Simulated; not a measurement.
**Run report: Mg₆AlGa, single-point calculation**

System: Mg₆AlGa (Amm2, 8 atoms in the cell).
Method: DFT r2SCAN, scalar-relativistic, plane waves, PAW, no spin polarisation.

The structure derives from a Materials Project entry. Figures and captions count atoms from 1; the log counts them from 0 in places.

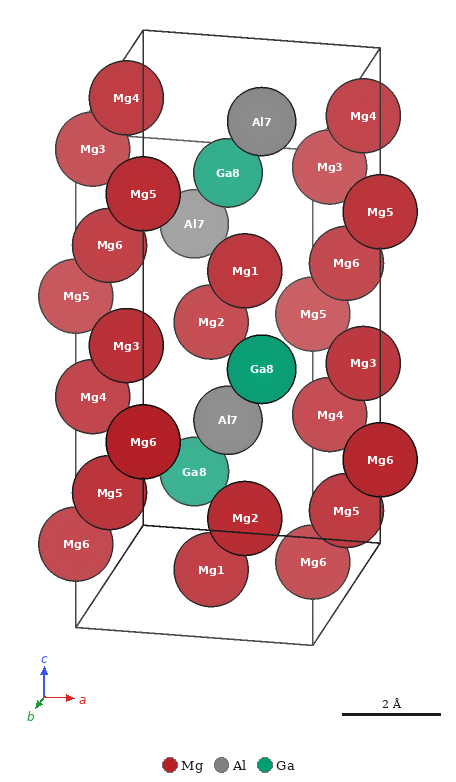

Fig. 1: The input geometry (spheres-only view of the cell 2 times as large as that of the calculation, set on its symmetry axes, seen at an oblique angle; atoms are numbered from 1 in the order of the input).

The input:
```yaml
crystal:
  lattice:
    - [4.96768, 0.0, 0.0]
    - [0.0, 3.1623545, 5.3845125]
    - [0.0, -3.1623545, 5.3845125]
  atoms:
    - { symbol: Mg, position: [0.5, 0.833387, 0.333357] }
    - { symbol: Mg, position: [0.5, 0.333357, 0.833387] }
    - { symbol: Mg, position: [0.0, 0.665118, 0.16413] }
    - { symbol: Mg, position: [0.0, 0.16413, 0.665118] }
    - { symbol: Mg, position: [0.0, 0.669203, 0.669203] }
    - { symbol: Mg, position: [0.0, 0.168427, 0.168427] }
    - { symbol: Al, position: [0.5, 0.833309, 0.833309] }
    - { symbol: Ga, position: [0.5, 0.333074, 0.333074] }
basis:
  ecutwfc: 500
  fft_grid_basis: typed
kpoints:
  mp_grid: { grid: [8, 6, 6] }
hamiltonian:
  xc: r2scan
scf:
  occupations: { method: gaussian, width: 0.05 }
  n_extra_bands: 8
output:
  forces: true
  stress: false
  eigenvalues: true
  bader: false
  write_density: false
  volumetric_format: npy
  band_densities:
    - { e_range: [-0.25, 0.25] }
    - { e_range: [-1.2, 0.0] }
    - { e_range: [0.0, 1.2] }
    - { e_range: [-8.9, -5.92] }
    - { e_range: [-5.92, -2.96] }
    - { e_range: [-15.24, -15.17] }
  dos:
    e_range: [-30, 8]
    de: 0.02
    method: { smearing: { sigma: 0.03, scheme: gaussian } }
    projected: { site_lists: { Al: [Al], Ga: [Ga], Mg: [Mg] } }
checkpoint:
  read: start.run
  write: ck
  compress: false
  write_wavefunctions: false
  write_every: 100000
```

Launch command:
```bash
dft run input.yaml --threads 2 --pin off --max-ram 4096MiB --backend cpu --events-out ev --progress --plain --runs-dir out
```

The program's output:
```
scf.n_extra_bands = 8 over 38 filled bands (N_el = 76.0): the run solves 46 bands
Engine: dft, x86_64-unknown-linux-gnu
Pseudopotentials: kind: paw
Pseudopotential: Mg, paw, valence charge 10, recommended cutoff 500 eV (meta_gga), Mg.paw
Pseudopotential: Al, paw, valence charge 3, recommended cutoff 500 eV (meta_gga), Al.paw
Pseudopotential: Ga, paw, valence charge 13, recommended cutoff 500 eV (meta_gga), Ga.paw
Functional definition: r2SCAN
  parameter k0 = 0.174
  parameter k1 = 0.065
  parameter a1 = 4.9479
  exchange = r2scan_x(k0 = k0, k1 = k1, a1 = a1)
  correlation = r2scan_c
Crystal: 8 atoms, lattice volume = 169.177 Å³
Basis set: ecut = 500 eV, 4327 PW (Γ), exchange–correlation on 160×192×192 points (64 copies of the dense FFT grid, shifted against one another)
Bands: 46, of which v1, the nominal top of the filled ones, is band 38 counted from 1 (37 counted from 0)
Symmetry: 4 space group operations
Space group: Amm2 (ITA 38), of the structure as read, at distance tolerance 5.5e-5 Å
k-points: 65 of 288 (time reversal used)
Non-local potential: Mg, projectors of the file, l = 0: 3, l = 1: 2, l = 2: 1
Non-local potential: Al, projectors of the file, l = 0: 2, l = 1: 2, l = 2: 1
Non-local potential: Ga, projectors of the file, l = 0: 2, l = 1: 2, l = 2: 3, l = 3: 1
PAW form: soft (Blöchl's): semilocal exchange-correlation on the pseudo side does not see the compensation charge
PAW frozen core: Mg, regenerated for the run's functional (the file was generated under x = pbe(κ = 0.804, μ = 0.2195149727645171), c = pbe(β = 0.06672455060314922))
PAW frozen core: Al, regenerated for the run's functional (the file was generated under x = pbe(κ = 0.804, μ = 0.2195149727645171), c = pbe(β = 0.06672455060314922))
PAW frozen core: Ga, regenerated for the run's functional (the file was generated under x = pbe(κ = 0.804, μ = 0.2195149727645171), c = pbe(β = 0.06672455060314922))
PAW one-centre angular grid: Mg, 302 points (default); XC on 224 Gauss nodes
PAW one-centre angular grid: Al, 302 points (default); XC on 160 Gauss nodes
PAW one-centre angular grid: Ga, 590 points (default); XC on 160 Gauss nodes
Initial density: read from a saved state, or passed on in memory by an earlier SCF of this step, an earlier step, the calling program or the single point that the run made first
Stability of the state it starts from, as read at its close in the unpolarized treatment: not read negative (Ritz values of 1 − χ₀K, real part plus size of imaginary part, from 0.83 to 1.3, by its mixing steps under the symmetry group of the SCF that read it)
Initial wavefunctions: pseudopotential atomic-orbital guess
Functional: x = r2scan, c = r2scan; τ floored in thin density (d = 2e-4 eV/Å³)
iter 1 solved again at ethr=1.81e-8 eV; its pass at ethr=3.10e-3 eV (dr2=1.38e-5 eV) is discarded
SCF iter   1: F=—  HF=-15889.111907 eV  |F-HF|=—  |Δ(HF+E_count)|=         —  Δρ=2.66e-6  dr2=1.52e-8  dr2_τ=2.35e-10  ethr=1.81e-8  ⟨swp⟩=3.7  Hψ=21010  notcnv=0
preconditioner: auto → Kerker (q_TF=auto, 2.388 Å⁻¹)  [metal: Δε(μ)=0.009 eV  Ē_g=5.875 eV  σ=0.050 eV  W_gap=0.10  n_scr=44 (ndim 8)  ℏωp=12.1 eV  f_vac=0.000  D(μ)=3.95/eV (n_scr^D=26)]
SCF iter   2: F=-15889.111907 eV  HF=-15889.111907 eV  |F-HF|=1.60e-10  |Δ(HF+E_count)|=   1.21e-8  Δρ=1.93e-6  dr2=7.93e-9  dr2_τ=2.87e-11  ethr=2.00e-11  ⟨swp⟩=7.1  Hψ=11507  notcnv=0
SCF 1 converged in 2 iterations: F = -15889.111907 eV  dr2 = 7.93e-9
  greatest PAW one-centre occupation: 1.000 electrons in one spin orbital (limit 2), on the Mg atom at site 4 (counted from 0), in its partial waves of l = 0
NSCF: frozen V_eff on 23 k-points
SCF converged after 2 iterations
Free energy (F): -15889.111907 eV
Harris-Foulkes:  -15889.111907 eV  (|F-HF|=1.60e-10)
Internal energy: -15889.106970 eV  (E = F + TS)
E sigma→0 (E₀):  -15889.109438 eV
Entropy (-TS):   -0.004937 eV (-0.617 meV/atom)
Fermi energy:    6.558342 eV
--- Per-component energies (eV) ---
  E_band       = -2256.121822
  E_kinetic    = 582.066273
  E_local      = -11865.633864  (includes V_loc(G=0)·N_el)
  E_nonlocal   = 1008.982318
  E_hartree    = 4500.897508
  E_xc         = -257.110615
  E_vxc        = -320.790963  (∫ρ·V_xc dr)
  E_paw        = -4250.970974  (= ΣΔE_a)
  E_vpaw       = -682.378915  (= ΣTr[D̂ρ^β])
  E_aug_tail   = -0.000050  (compensation charges beyond the density's cutoff)
  E_vtau       = 19.834274  (kinetic-family band-sum trace: ∫τ·v_τ [+ j·A + Jᵃ·Aᵃ] dr)
  E_ewald      = -5606.467138
  E_core_change = -0.870427  (= ΣΔE_core)
  E_smearing   = -0.004937  (= −TS)
  E_closure    = 0.000000  (closes the sum)
  Σ components = -15889.111907   (vs F -15889.111907, Δ=0.00e0)
--- Forces (eV/Å), atoms counted from 1 ---
  atom   1  Mg     0.00000000    -0.01069227     0.01037927
  atom   2  Mg     0.00000000     0.01069227     0.01037927
  atom   3  Mg    -0.00000000    -0.01080020    -0.06700289
  atom   4  Mg    -0.00000000     0.01080020    -0.06700289
  atom   5  Mg     0.00000000     0.00000000     0.03098629
  atom   6  Mg     0.00000000     0.00000000     0.05945588
  atom   7  Al     0.00000000     0.00000000     0.01441847
  atom   8  Ga     0.00000000     0.00000000     0.00838686
  max |Σ_I F_I| component: 2.64e-7 eV/Å
--- Band table (eV; the first three rows and the last of 65) ---
  k-point 0: bands = ["-72.5650", "-72.5639", "-72.5484", "-72.5472", "-72.4684", "-72.3499", "-37.6759", "-37.6675", "-37.6668", "-37.6646", "-37.6641", "-37.6551", "-37.6546", "-37.6487", "-37.6456", "-37.6446", "-37.6442", "-37.6332", "-37.5683", "-37.5660", "-37.5639", "-37.4488", "-37.4486", "-37.4472", "-8.6557", "-8.6510", "-8.6497", "-8.6459", "-8.6406", "-2.3191", "1.7606", "3.0709", "3.1796", "3.4660", "3.6411", "4.0159", "4.1147", "5.1353", "7.8279", "8.9188", "8.9772", "9.5346", "9.5663", "9.7496", "9.7748", "9.8816"]
  k-point 1: bands = ["-72.5650", "-72.5640", "-72.5483", "-72.5473", "-72.4684", "-72.3499", "-37.6745", "-37.6673", "-37.6664", "-37.6648", "-37.6642", "-37.6564", "-37.6534", "-37.6485", "-37.6458", "-37.6448", "-37.6439", "-37.6344", "-37.5682", "-37.5662", "-37.5638", "-37.4490", "-37.4486", "-37.4474", "-8.6555", "-8.6510", "-8.6497", "-8.6458", "-8.6406", "-2.1790", "1.0183", "2.5834", "2.8602", "3.8554", "4.1529", "4.2262", "5.3273", "5.3979", "7.1981", "8.1748", "8.5077", "8.6861", "9.3886", "9.4683", "10.2852", "10.4285"]
  k-point 2: bands = ["-72.5647", "-72.5642", "-72.5481", "-72.5475", "-72.4684", "-72.3499", "-37.6707", "-37.6667", "-37.6655", "-37.6653", "-37.6645", "-37.6598", "-37.6504", "-37.6480", "-37.6464", "-37.6454", "-37.6431", "-37.6375", "-37.5682", "-37.5667", "-37.5636", "-37.4492", "-37.4486", "-37.4479", "-8.6551", "-8.6509", "-8.6497", "-8.6456", "-8.6407", "-1.7693", "-0.0509", "2.1556", "2.3388", "4.5617", "4.9013", "5.3446", "6.0822", "6.1498", "6.6027", "7.6020", "8.0828", "8.2632", "8.4210", "8.7510", "9.4756", "10.0312"]
  k-point 64: bands = ["-72.5650", "-72.5638", "-72.5484", "-72.5472", "-72.4684", "-72.3499", "-37.6748", "-37.6675", "-37.6656", "-37.6650", "-37.6627", "-37.6554", "-37.6549", "-37.6492", "-37.6482", "-37.6428", "-37.6425", "-37.6329", "-37.5688", "-37.5677", "-37.5640", "-37.4497", "-37.4489", "-37.4473", "-8.6531", "-8.6514", "-8.6500", "-8.6426", "-8.6425", "-0.7673", "1.2929", "1.4167", "1.7719", "2.1739", "3.3132", "3.7850", "4.2519", "7.4211", "8.2191", "8.5826", "8.9282", "9.0561", "9.4485", "10.2444", "10.2509", "10.5878"]
--- Band densities, each state counted as filled ---
  window                                       electrons  max residual (eV)  cut levels
  e_range: [-0.25, 0.25]                        1.868056             1.5e-4           0
  e_range: [-1.2, 0]                            3.409722             2.9e-6           0
  e_range: [0, 1.2]                             4.173611             3.2e-4           0
  e_range: [-8.9, -5.92]                        3.347222             2.0e-6           0
  e_range: [-5.92, -2.96]                       6.263889             2.4e-6           0
  e_range: [-15.24, -15.17]                    10.000000             2.3e-6           0
```

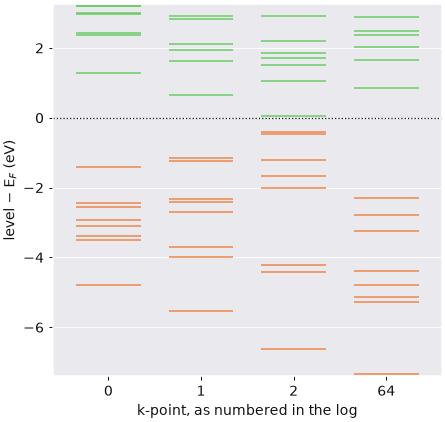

Fig. 2: Kohn–Sham levels near the Fermi level (dotted) at the few k-points that the log prints; levels within 0.02 eV of each other stand side by side. The system is metallic on the full mesh.

Results in brief:

| quantity | value |
| --- | --- |
| outcome | converged |
| space group (tolerance 0.01 Å) | Amm2 (38) |
| electrons treated | 76 |
| free energy | −15889.1119 eV |
| Fermi energy | 6.558 eV |
| gap on the k-point mesh | none (metallic) |
| largest force (length of the vector) | 0.068 eV/Å |
| hardware | 2 threads of Intel Xeon @ 2.70GHz, 189 GiB of memory available, shared host |
| wall time | 38 s (CPU time 74 s) |
| peak memory | 0.99 GiB |
